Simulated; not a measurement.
# Zone-centre vibrations of KBr

KBr, cubic, space group Fm3̄m (No. 225); a = 6.370 Å. The modes were computed with LDA by linear response (a plane-wave cutoff of 871 eV and 6 × 6 × 6 k-points), at the computed lattice constants. Each line is drawn with a width of 10 cm⁻¹, chosen for the plot; the lines are those of transverse modes, and the longitudinal ones of polar modes lie higher.

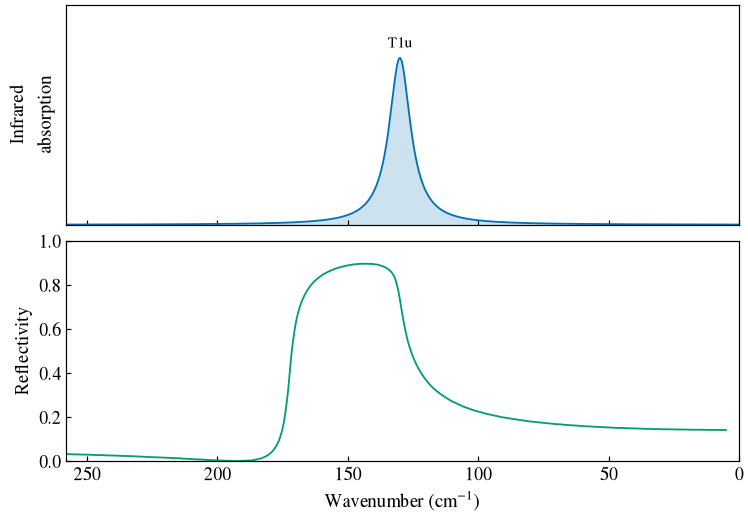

With two atoms in the primitive cell there are 3 optical modes. The two transverse ones lie at 130.0 cm⁻¹; the longitudinal one is lifted by its electric field. The vibrations raise the dielectric constant from 2.76 (electrons alone) to 4.85. By the Lyddane–Sachs–Teller relation the longitudinal partner of the single infrared mode then lies at 172 cm⁻¹. More than 80 % of the light is reflected from about 130 to 165 cm⁻¹: the reststrahlen band. The reflectivity treats each mode as an oscillator whose damping is assumed to be 2 % of its frequency.

Run time: 36 s on 2 threads of Intel Xeon at 2.70GHz, shared host (DFPT phonons, LDA, KBr, 2 atoms, k-mesh 6×6×6, cutoff 870.8 eV).
